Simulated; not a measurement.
**V_Sn in SnO2 (P4_2/mnm), charge −2**

One charge state (−2) of a vacancy in SnO2 (P4_2/mnm), run in a cell of 72 host atoms with 1 Sn taken out.

Calculated with an electronic-structure code; plane-wave PAW DFT, r2SCAN; relaxation and single points of a defect supercell at fixed charge in a uniform background.

### Step 1. The starting structure

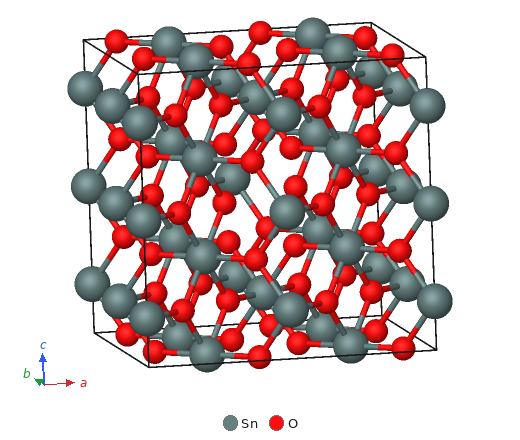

The starting structure, seen slightly off an axis (tin teal, oxygen red). Some periodic images of atoms are drawn too.

The cell holds 71 atoms: 23 Sn and 48 O. Cell: a = 9.516 Å, b = 9.516 Å, c = 9.602 Å, α = 90.0°, β = 90.0°, γ = 90.0°. It derives from SnO2 (space group P4_2/mnm). Nearest the centre at fractional (0.500, 0.500, 0.667): O70 at 2.06 Å, O18 at 2.06 Å, O45 at 2.07 Å, O28 at 2.07 Å, O51 at 2.07 Å, O34 at 2.07 Å, Sn62 at 3.20 Å, Sn56 at 3.20 Å. The cell carries charge −2.

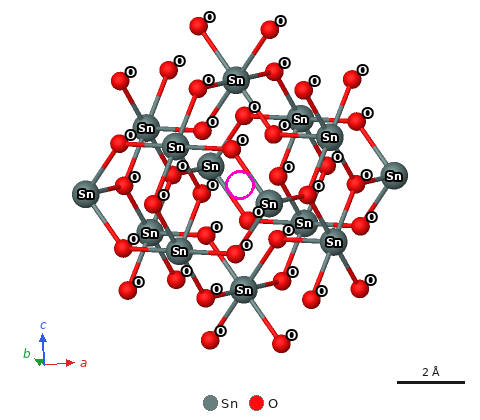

The atoms within 5 Å of the centre. A ring marks the centre wherever it is empty.

Screening for the image-charge correction: ε∞ = (4.60, 4.60, 4.91), ε0 = (13.48, 13.48, 10.42), from a response run on this crystal (DFPT, PBEsol) at that run's own cell.

The cell's shortest repeat is 9.5 Å.

The run is spin-polarised, with the moment locked to 2 μB.

### Step 2. Geometry, r2SCAN

Each atom starts 0.05 Å or so off its site in a random direction: a symmetric start keeps its symmetry, and would miss off-centre moves and Jahn–Teller distortions. Forces are taken at one point at (¼, ¼, ¼). The cell holds 2 electrons more than the neutral one, with a uniform background that keeps it neutral on the whole. The moment is locked at 2 μB to get this spin state; other moments, where tried, are runs of their own.

qm2_M2.relax/input.yaml reads:

```yaml
crystal:
  lattice:
    - [9.51550307, 0.0, 0.0]
    - [0.0, 9.51550307, 0.0]
    - [0.0, 0.0, 9.60204439]
  atoms:
    - { symbol: Sn, position: [0.25, 0.25, 0.16666667] }
    - { symbol: Sn, position: [0.0, 0.0, 0.0] }
    - { symbol: O, position: [0.09702862, 0.40297138, 0.16666667] }
    - { symbol: O, position: [0.40297138, 0.09702862, 0.16666667] }
    - { symbol: O, position: [0.15297138, 0.15297138, 0.0] }
    - { symbol: O, position: [0.34702862, 0.34702862, 0.0] }
    - { symbol: Sn, position: [0.25, 0.25, 0.5] }
    - { symbol: Sn, position: [0.0, 0.0, 0.33333333] }
    - { symbol: O, position: [0.09702862, 0.40297138, 0.5] }
    - { symbol: O, position: [0.40297138, 0.09702862, 0.5] }
    - { symbol: O, position: [0.15297138, 0.15297138, 0.33333333] }
    - { symbol: O, position: [0.34702862, 0.34702862, 0.33333333] }
    - { symbol: Sn, position: [0.25, 0.25, 0.83333333] }
    - { symbol: Sn, position: [0.0, 0.0, 0.66666667] }
    - { symbol: O, position: [0.09702862, 0.40297138, 0.83333333] }
    - { symbol: O, position: [0.40297138, 0.09702862, 0.83333333] }
    - { symbol: O, position: [0.15297138, 0.15297138, 0.66666667] }
    - { symbol: O, position: [0.34702862, 0.34702862, 0.66666667] }
    - { symbol: Sn, position: [0.25, 0.75, 0.16666667] }
    - { symbol: Sn, position: [0.0, 0.5, 0.0] }
    - { symbol: O, position: [0.09702862, 0.90297138, 0.16666667] }
    - { symbol: O, position: [0.40297138, 0.59702862, 0.16666667] }
    - { symbol: O, position: [0.15297138, 0.65297138, 0.0] }
    - { symbol: O, position: [0.34702862, 0.84702862, 0.0] }
    - { symbol: Sn, position: [0.25, 0.75, 0.5] }
    - { symbol: Sn, position: [0.0, 0.5, 0.33333333] }
    - { symbol: O, position: [0.09702862, 0.90297138, 0.5] }
    - { symbol: O, position: [0.40297138, 0.59702862, 0.5] }
    - { symbol: O, position: [0.15297138, 0.65297138, 0.33333333] }
    - { symbol: O, position: [0.34702862, 0.84702862, 0.33333333] }
    - { symbol: Sn, position: [0.25, 0.75, 0.83333333] }
    - { symbol: Sn, position: [0.0, 0.5, 0.66666667] }
    - { symbol: O, position: [0.09702862, 0.90297138, 0.83333333] }
    - { symbol: O, position: [0.40297138, 0.59702862, 0.83333333] }
    - { symbol: O, position: [0.15297138, 0.65297138, 0.66666667] }
    - { symbol: O, position: [0.34702862, 0.84702862, 0.66666667] }
    - { symbol: Sn, position: [0.75, 0.25, 0.16666667] }
    - { symbol: Sn, position: [0.5, 0.0, 0.0] }
    - { symbol: O, position: [0.59702862, 0.40297138, 0.16666667] }
    - { symbol: O, position: [0.90297138, 0.09702862, 0.16666667] }
    - { symbol: O, position: [0.65297138, 0.15297138, 0.0] }
    - { symbol: O, position: [0.84702862, 0.34702862, 0.0] }
    - { symbol: Sn, position: [0.75, 0.25, 0.5] }
    - { symbol: Sn, position: [0.5, 0.0, 0.33333333] }
    - { symbol: O, position: [0.59702862, 0.40297138, 0.5] }
    - { symbol: O, position: [0.90297138, 0.09702862, 0.5] }
    - { symbol: O, position: [0.65297138, 0.15297138, 0.33333333] }
    - { symbol: O, position: [0.84702862, 0.34702862, 0.33333333] }
    - { symbol: Sn, position: [0.75, 0.25, 0.83333333] }
    - { symbol: Sn, position: [0.5, 0.0, 0.66666667] }
    - { symbol: O, position: [0.59702862, 0.40297138, 0.83333333] }
    - { symbol: O, position: [0.90297138, 0.09702862, 0.83333333] }
    - { symbol: O, position: [0.65297138, 0.15297138, 0.66666667] }
    - { symbol: O, position: [0.84702862, 0.34702862, 0.66666667] }
    - { symbol: Sn, position: [0.75, 0.75, 0.16666667] }
    - { symbol: Sn, position: [0.5, 0.5, 0.0] }
    - { symbol: O, position: [0.59702862, 0.90297138, 0.16666667] }
    - { symbol: O, position: [0.90297138, 0.59702862, 0.16666667] }
    - { symbol: O, position: [0.65297138, 0.65297138, 0.0] }
    - { symbol: O, position: [0.84702862, 0.84702862, 0.0] }
    - { symbol: Sn, position: [0.75, 0.75, 0.5] }
    - { symbol: Sn, position: [0.5, 0.5, 0.33333333] }
    - { symbol: O, position: [0.59702862, 0.90297138, 0.5] }
    - { symbol: O, position: [0.90297138, 0.59702862, 0.5] }
    - { symbol: O, position: [0.65297138, 0.65297138, 0.33333333] }
    - { symbol: O, position: [0.84702862, 0.84702862, 0.33333333] }
    - { symbol: Sn, position: [0.75, 0.75, 0.83333333] }
    - { symbol: O, position: [0.59702862, 0.90297138, 0.83333333] }
    - { symbol: O, position: [0.90297138, 0.59702862, 0.83333333] }
    - { symbol: O, position: [0.65297138, 0.65297138, 0.66666667] }
    - { symbol: O, position: [0.84702862, 0.84702862, 0.66666667] }
  host:
    repeats: [2, 2, 3]
    atoms:
      - { symbol: Sn, position: [0.5, 0.5, 0.5] }
      - { symbol: Sn, position: [0.0, 0.0, 0.0] }
      - { symbol: O, position: [0.19405723, 0.80594277, 0.5] }
      - { symbol: O, position: [0.80594277, 0.19405723, 0.5] }
      - { symbol: O, position: [0.30594277, 0.30594277, 0.0] }
      - { symbol: O, position: [0.69405723, 0.69405723, 0.0] }
total_charge: -2
basis:
  ecutwfc: 500
  xc_grid: 2
hamiltonian:
  xc: r2scan
  pseudopotentials: { kind: paw, paw: { folder: soft_1 } }
kpoints:
  mp_grid: { grid: [1, 1, 1], shift: [0.25, 0.25, 0.25] }
magnetization:
  spin_polarized: true
  initial_magnetization: 2
  spin_locking: { lock_magnetization: hard }
scf:
  occupations: { method: fixed }
  max_iter: 80
output:
  forces: true
  charged_corrections:
    epsilon: [4.6, 4.6, 4.91]
    static_epsilon: [13.48, 13.48, 10.42]
    defect_position: [0.5, 0.5, 0.666667]
relax:
  f_tol: 0.02
  max_steps: 80
  random_displacement: { amplitude: 0.05, seed: 7227 }
checkpoint:
  write: "../qm2_M2.relax.run"
  compress: false
  write_wavefunctions: true
  write_every: 100000
```

Command:

```
$ dft run input.yaml --threads 8 --pin off --max-ram 15073MiB --backend cpu --events-out ev --progress --plain --runs-dir out
```

Numbers of over 12 decimals in the logs are rounded to 6 here.

What it wrote:

```text
[... repeated set-up lines and file paths are left out, and long positions are rounded to six places ...]
Warning: This run holds its total moment fixed (magnetization.spin_locking.lock_magnetization: hard) and mixes its density by anderson or broyden (scf.mixing.algorithm, typed or taken by auto). [...]
Engine: dft, aarch64-unknown-linux-gnu
Pseudopotentials: kind: paw
Pseudopotential: Sn, paw, valence charge 14, recommended cutoff 500 eV (meta_gga), soft_1/Sn.paw
Pseudopotential: O, paw, valence charge 6, recommended cutoff 500 eV (meta_gga), soft_1/O.paw
Functional definition: r2SCAN
  parameter k0 = 0.174
  parameter k1 = 0.065
  parameter a1 = 4.9479
  exchange = r2scan_x(k0 = k0, k1 = k1, a1 = a1)
  correlation = r2scan_c
Crystal: 71 atoms, lattice volume = 869.415 Å³
Basis set: ecut = 500 eV, 22119 PW (Γ), exchange–correlation on 144×144×144 points (8 copies of the dense FFT grid, shifted against one another)
Bands: 378, of which v1, the nominal top of the filled ones, is band 306 counted from 1 (305 counted from 0)
Symmetry: 1 space group operations
k-points: 1
Non-local potential: Sn, projectors of the file, l = 0: 2, l = 1: 2, l = 2: 2, l = 3: 1
Non-local potential: O, projectors of the file, l = 0: 2, l = 1: 2, l = 2: 1
PAW form: soft (Blöchl's): semilocal exchange-correlation on the pseudo side does not see the compensation charge
PAW frozen core: Sn, regenerated for the run's functional (the file was generated under x = pbe(κ = 0.804, μ = 0.219515), c = pbe(β = 0.066725))
PAW frozen core: O, regenerated for the run's functional (the file was generated under x = pbe(κ = 0.804, μ = 0.219515), c = pbe(β = 0.066725))
PAW one-centre angular grid: Sn, 590 points (default); XC on 160 Gauss nodes
PAW one-centre angular grid: O, 302 points (default); XC on 160 Gauss nodes
Initial density: superposition of atomic densities (chi_scale 0.1, normalization cell, long waves kept (reshape's long-wave potential 0.44 eV rms))
Starting moments: Σ|m| = 2 μB on 71 of 71 sites
Initial wavefunctions: pseudopotential atomic-orbital guess
Functional: x = r2scan, c = r2scan; τ floored in thin density (d = 2e-4 eV/Å³)
SCF iter   1: F=—  HF=-166158.947743 eV  |F-HF|=—  |Δ(HF+E_count)|=         —  Δρ=4.34e-2 (↑3.84e-2 ↓4.34e-2)  dr2=4.46e1  dr2_τ=1.53e0  dr2_m=1.01e0  M=2.000 μB ∫|m|=2.167 μB  β_m=1.20  ethr=3.10e-3  ⟨swp⟩=4.0  Hψ=2432  notcnv=0  defer=136
preconditioner: auto → Resta (q_TF=auto, 2.573 Å⁻¹)  ε∞=3.3  [insulator: Δε(μ)=0.059 eV  Ē_g=20.760 eV  n_scr=250 (ndim 8)  ℏωp=31.2 eV  f_vac=0.005  ε∞_Penn≈3.3]
spin=Collinear: Resta preconditioning applied to the charge; magnetization (m = ρ↑ − ρ↓) channel mixes plain (no charge-response kernel on spin).
SCF iter   2: F=—  HF=-166157.126536 eV  |F-HF|=—  |Δ(HF+E_count)|=    1.82e0  Δρ=2.63e-2 (↑2.59e-2 ↓2.63e-2)  dr2=1.61e1  dr2_τ=1.52e-1  dr2_m=1.48e-1  M=2.000 μB ∫|m|=2.305 μB  β_m=1.20  ethr=3.10e-3  ⟨swp⟩=2.0  Hψ=1143  notcnv=0  defer=138  κ⁻¹=1.0e0(r=1)
SCF iter   3: F=—  HF=-166158.213001 eV  |F-HF|=—  |Δ(HF+E_count)|=    1.09e0  Δρ=2.18e-2 (↑1.56e-2 ↓2.18e-2)  dr2=7.85e0  dr2_τ=1.00e-1  dr2_m=4.21e-1  M=2.000 μB ∫|m|=2.378 μB  β_m=1.20  ethr=2.63e-3  ⟨swp⟩=2.5  Hψ=913  notcnv=0  defer=138  κ⁻¹=1.9e-1(r=2)
SCF iter   4: F=—  HF=-166158.287766 eV  |F-HF|=—  |Δ(HF+E_count)|=   7.48e-2  Δρ=1.30e-2 (↑1.25e-2 ↓1.30e-2)  dr2=3.17e0  dr2_τ=4.98e-2  dr2_m=7.10e-2  M=2.000 μB ∫|m|=2.324 μB  β_m=1.20  ethr=1.28e-3  ⟨swp⟩=2.0  Hψ=1026  notcnv=0  defer=139  κ⁻¹=1.4e-1(r=3)
SCF iter   5: F=—  HF=-166158.861279 eV  |F-HF|=—  |Δ(HF+E_count)|=   5.74e-1  Δρ=2.12e-2 (↑7.08e-3 ↓2.12e-2)  dr2=5.28e0  dr2_τ=1.20e-1  dr2_m=8.59e-1  M=2.000 μB ∫|m|=2.394 μB  β_m=1.20  ethr=5.18e-4  ⟨swp⟩=2.0  Hψ=1020  notcnv=0  defer=140  κ⁻¹=4.2e-2(r=4)
SCF iter   6: F=—  HF=-166158.881920 eV  |F-HF|=—  |Δ(HF+E_count)|=   2.06e-2  Δρ=1.18e-2 (↑5.57e-3 ↓1.18e-2)  dr2=1.85e0  dr2_τ=3.47e-2  dr2_m=2.06e-1  M=2.000 μB ∫|m|=2.335 μB  β_m=1.20  ethr=5.18e-4  ⟨swp⟩=2.0  Hψ=938  notcnv=0  defer=140  κ⁻¹=6.3e-3(r=5)
SCF iter   7: F=—  HF=-166158.885953 eV  |F-HF|=—  |Δ(HF+E_count)|=   4.03e-3  Δρ=7.87e-3 (↑3.43e-3 ↓7.87e-3)  dr2=7.10e-1  dr2_τ=1.92e-2  dr2_m=1.19e-1  M=2.000 μB ∫|m|=2.343 μB  β_m=1.20  ethr=3.02e-4  ⟨swp⟩=2.0  Hψ=1120  notcnv=0  defer=140  κ⁻¹=5.3e-3(r=6)
SCF iter   8: F=—  HF=-166158.961877 eV  |F-HF|=—  |Δ(HF+E_count)|=   7.59e-2  Δρ=1.29e-2 (↑2.16e-3 ↓1.29e-2)  dr2=1.85e0  dr2_τ=3.83e-2  dr2_m=3.32e-1  M=2.000 μB ∫|m|=2.355 μB  β_m=1.20  ethr=1.16e-4  ⟨swp⟩=2.0  Hψ=922  notcnv=0  defer=140  κ⁻¹=4.2e-3(r=7)
SCF iter   9: F=—  HF=-166158.962983 eV  |F-HF|=—  |Δ(HF+E_count)|=   1.11e-3  Δρ=1.01e-2 (↑1.51e-3 ↓1.01e-2)  dr2=1.18e0  dr2_τ=2.30e-2  dr2_m=1.96e-1  M=2.000 μB ∫|m|=2.347 μB  β_m=1.20  ethr=1.16e-4  ⟨swp⟩=2.0  Hψ=783  notcnv=0  defer=140  κ⁻¹=1.4e-3(r=8)
SCF iter  10: F=—  HF=-166158.943346 eV  |F-HF|=—  |Δ(HF+E_count)|=   1.96e-2  Δρ=2.98e-3 (↑9.98e-4 ↓2.98e-3)  dr2=1.22e-1  dr2_τ=2.11e-3  dr2_m=1.50e-2  M=2.000 μB ∫|m|=2.328 μB  β_m=1.20  ethr=1.16e-4  ⟨swp⟩=2.0  Hψ=1037  notcnv=0  defer=140  κ⁻¹=6.0e-4(r=8)
[...]
relax step   8: F+E_penalty+E_count = -166161.15872373 eV  Δ(F+E_penalty+E_count) = -2.083e-3 eV  max|allowed force component| = 1.496e-2 eV/Å  Δτ_max = 0.0076 Å  (17 SCF iters, accepted)
NSCF: frozen V_eff on 1 k-points
the band table was solved once a step of the walk had ended and its energy, with any forces and stress, was formed, with the checks that follow a solve (3288 applications of the Hamiltonian). They found nothing against the state; [...]
iter 1 solved again at ethr=1.00e-12 eV; its pass at ethr=3.10e-3 eV (dr2=4.14e-9 eV) is discarded
SCF iter   1: F=—  HF=-166161.158724 eV  |F-HF|=—  |Δ(HF+E_count)|=         —  Δρ=5.37e-7 (↑1.85e-7 ↓5.37e-7)  dr2=3.97e-9  dr2_τ=7.70e-11  dr2_m=5.33e-10  M=2.000 μB ∫|m|=2.309 μB  β_m=1.20  ethr=1.00e-12  ⟨swp⟩=2.0  Hψ=2698  notcnv=0
SCF iter   2: F=-166161.158724 eV  HF=-166161.158724 eV  |F-HF|=8.73e-11  |Δ(HF+E_count)|=  2.91e-11  Δρ=1.84e-7 (↑1.75e-7 ↓1.84e-7)  dr2=6.86e-10  dr2_τ=2.14e-11  dr2_m=9.02e-11  M=2.000 μB ∫|m|=2.309 μB  ethr=1.00e-12  ⟨swp⟩=2.0  Hψ=1267  notcnv=0
SCF 9 converged in 2 iterations: F = -166161.158724 eV  dr2 = 6.86e-10
NSCF: frozen V_eff on 1 k-points
the band table was solved once a step of the walk had ended and its energy, with any forces and stress, was formed, with the checks that follow a solve (2446 applications of the Hamiltonian). They found nothing against the state; [...]
SCF converged after 2 iterations
Stability not checked: this state was not tested for a lower state beside it, because the mixer in use, unlike msr1, does not test its closes by its own steps (another_mixer; see scf.mixing.algorithm and scf.lower_state_search)
Magnetization: 2.0000 μB (307.0000 up, 305.0000 down)
Absolute magnetization: 2.3144 μB (∫|ρ↑−ρ↓|, with the PAW one-centre terms)
Spin contamination: 0.0134 ħ² per cell (⟨S²⟩ above its minimum at these occupations)
Per-site moments (μB) at R_I (Å): [(-0.000425633, 0.844785), (-6.761919646316085e-5, 0.849764), (0.00309634, 0.849056), [... 68 left out ...]
Free energy (F): -166161.158724 eV
Harris-Foulkes:  -166161.158724 eV  (|F-HF|=8.73e-11)
Internal energy: -166161.158724 eV  (E = F + TS)
E sigma→0 (E₀):  -166161.158724 eV
Fermi energy:    8.640837 (↑ 8.311518, ↓ 8.640837) eV
--- Per-component energies (eV) ---
  E_band       = -2125.915894
  E_kinetic    = 12103.328495
  E_local      = -39095.413337  (includes V_loc(G=0)·N_el)
  E_nonlocal   = 5837.572775
  E_hartree    = 17726.267937
  E_xc         = -6054.563276
  E_vxc        = -6849.364030  (∫ρ·V_xc dr)
  E_paw        = -109121.402663  (= ΣΔE_a)
  E_vpaw       = -10005.933772  (= ΣTr[D̂ρ^β])
  E_aug_tail   = 0.014809  (compensation charges beyond the density's cutoff)
  E_vtau       = 431.343227  (kinetic-family band-sum trace: ∫τ·v_τ [+ j·A + Jᵃ·Aᵃ] dr)
  E_ewald      = -47572.342676
  E_core_change = 15.379213  (= ΣΔE_core)
  E_smearing   = -0.000000  (= −TS)
  E_closure    = 0.000000  (closes the sum)
  E_deformation_potential = -34.299188  (in the stress; not in F)
  Σ components = -166161.158724   (vs F -166161.158724, Δ=0.00e0)
--- Forces (eV/Å), atoms counted from 1 ---
  atom   1  Sn    -0.00183866     0.00182150    -0.00146339
  atom   2  Sn     0.00156800     0.00404347    -0.00376265
  [... 15 atoms left out ...]
  atom  18  O     -0.01058282    -0.01110258    -0.00290237
  [... 9 atoms left out ...]
  atom  28  O      0.00018259     0.00147680    -0.00015111
  [... 5 atoms left out ...]
  atom  34  O      0.00300042     0.00256950    -0.00262914
  atom  35  O      0.00085454    -0.00163731    -0.00400221
  [... 9 atoms left out ...]
  atom  45  O     -0.00128322     0.00324333    -0.00061247
  [... 5 atoms left out ...]
  atom  51  O     -0.00005216     0.00349545    -0.00025582
  [... 1 atom left out ...]
  atom  53  O     -0.00380450    -0.00389986    -0.00465894
  [... 2 atoms left out ...]
  atom  56  Sn     0.00441428    -0.00577134    -0.00695754
  [... 5 atoms left out ...]
  atom  62  Sn    -0.00293290    -0.00364002    -0.00901433
  [... 7 atoms left out ...]
  atom  70  O     -0.00141861     0.00050256     0.00485684
  [... 1 atom left out ...]
  max |Σ_I F_I| component: 2.25e-4 eV/Å
--- Charged-cell corrections in eV (Makov–Payne, q = -2.000 e, ε = [13.480, 13.480, 10.420]) ---
  F (periodic)     = -166161.158724  (uncorrected; the corrections below are reported, never added to it)
  E_corr1          = +0.687518  (monopole, q²α_M/2ε̄L, of the cell on which ε is isotropic)
  F Makov-Payne    = -166160.471206  (F + E_corr1; no measured alignment; for a localised charge, not one spread in a band: unchecked)
  no potential alignment in this run, which stands beside a crystal: run the host's input off dft write-host-input, and read the two finished runs by dft place-levels (neither reads a slab, a wire or a sheet, whose cell leaves a vacuum)
--- Band table (eV) ---
  k-point 0 ↑: bands = ["-13.3801", "-13.3260", "-13.2312", "-13.1989", [... 370 left out ...] "20.4432", "20.4946", "20.5730", "20.6142"]
  k-point 0 ↓: bands = ["-13.3777", "-13.3219", "-13.2271", "-13.1938", [... 370 left out ...] "20.4585", "20.5264", "20.5866", "20.6242"]
--- Relaxed structure (8 steps of the walk, 6 accepted, 0 SCFs on fresh bases) ---
  F+E_penalty+E_count = -166161.15872373 eV   max|allowed force component| = 1.496e-2 eV/Å
  atoms:
    - { symbol: Sn, position: [0.249250, 0.249343, 0.166136] }
    - { symbol: Sn, position: [0.000616, 0.000568, -0.000450] }
    [... 15 atoms left out ...]
    - { symbol: O, position: [0.346882, 0.346942, 0.663170] }
    [... 9 atoms left out ...]
    - { symbol: O, position: [0.400151, 0.605339, 0.487267] }
    [... 5 atoms left out ...]
    - { symbol: O, position: [0.393685, 0.598748, 0.846813] }
    - { symbol: O, position: [0.148103, 0.656595, 0.666788] }
    [... 9 atoms left out ...]
    - { symbol: O, position: [0.605265, 0.400248, 0.487279] }
    [... 5 atoms left out ...]
    - { symbol: O, position: [0.598621, 0.393654, 0.846977] }
    [... 1 atom left out ...]
    - { symbol: O, position: [0.656478, 0.148256, 0.666791] }
    [... 2 atoms left out ...]
    - { symbol: Sn, position: [0.500265, 0.500834, -0.004107] }
    [... 5 atoms left out ...]
    - { symbol: Sn, position: [0.499342, 0.499253, 0.338556] }
    [... 7 atoms left out ...]
    - { symbol: O, position: [0.653494, 0.653651, 0.670139] }
    [... 1 atom left out ...]
```

Wall time 6.3 min (8 threads of Arm Neoverse V2, shared host); peak memory 4.9 GiB.

Relaxation path:

```tsv
step	energy less that of the first step (eV)	largest force component (eV/Å)
1	0.0000	4.3557
2	-1.8565	0.7934
3	-2.1495	0.2822
4	-2.0297	0.2999
5	-2.2018	0.0850
6	-2.1275	0.2984
7	-2.2040	0.0518
8	-2.2061	0.0150
```

Relaxation steps 4, 6 were tried and not accepted.

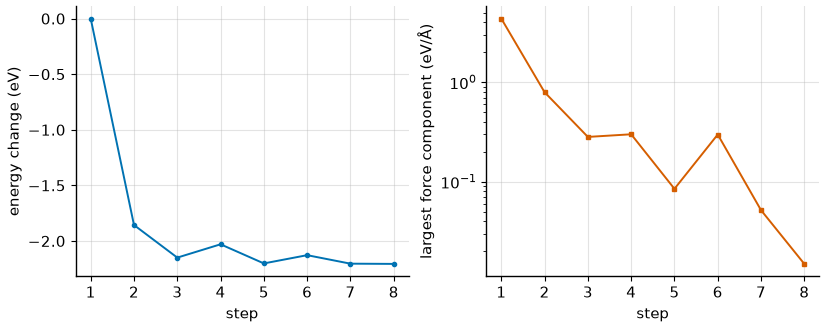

Energy and largest force along the relaxation.

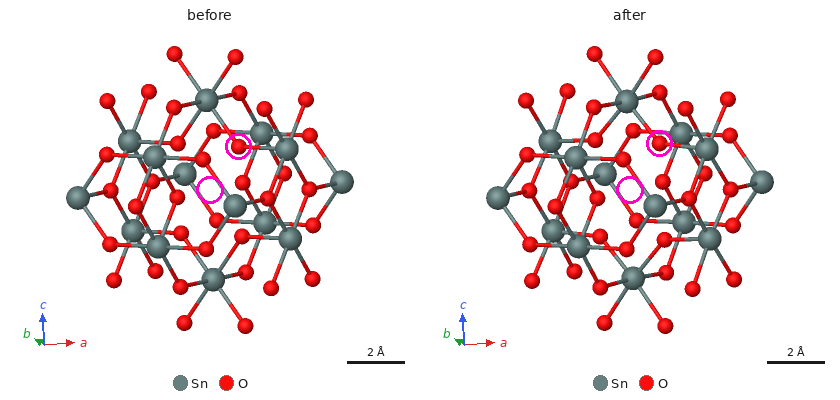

Before and after: the atoms that start within 5 Å of the centre. O51, which moves most, is ringed if it is among them. A ring with no atom in it marks the empty centre.

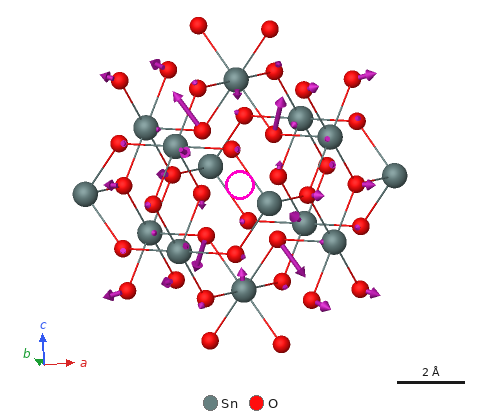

Displacements in the relaxation from the typed sites near the centre, exaggerated; the longest in the cell stands for 0.16 Å. A ring marks the centre wherever it is empty.

The atoms that moved most (Å, from the sites as typed, ahead of the random displacement):

```tsv
atom	dx	dy	dz	length
O51	0.016	-0.089	0.131	0.159
O34	-0.087	0.016	0.129	0.157
O45	0.079	-0.026	-0.123	0.148
O28	-0.026	0.079	-0.123	0.148
O29	-0.063	0.042	-0.021	0.078
O47	0.042	-0.062	-0.022	0.078
O42	0.061	-0.040	0.018	0.075
O24	-0.040	0.061	0.019	0.075
```

The largest force component ends at 0.0150 eV/Å, within the tolerance of 0.02 eV/Å. The energy fell by 2.21 eV, counted from the randomly displaced start.

The atoms nearest to the centre after the run:

```tsv
atom	distance (Å)
O18	2.060
O70	2.067
O45	2.207
O28	2.208
O34	2.213
O51	2.214
Sn62	3.151
Sn56	3.161
```

[end of part 1 of 2]

[Logs are printed without paths, hosts, clocks, repeated set-up lines and the standing remarks that a program may print on its own settings, such as how far it seeks lower states.]

[Hosts, paths, dates, database ids (printed as entryN), source tags and the programs' standing remarks are cut or masked in the printed files.]

[A defect's name tells the site on which it was built; relaxed atoms can leave that site.]

[For some hosts the program warned that the k-mesh of the response run may be too coarse for force constants and the static dielectric constant; such warnings are not shown here.]
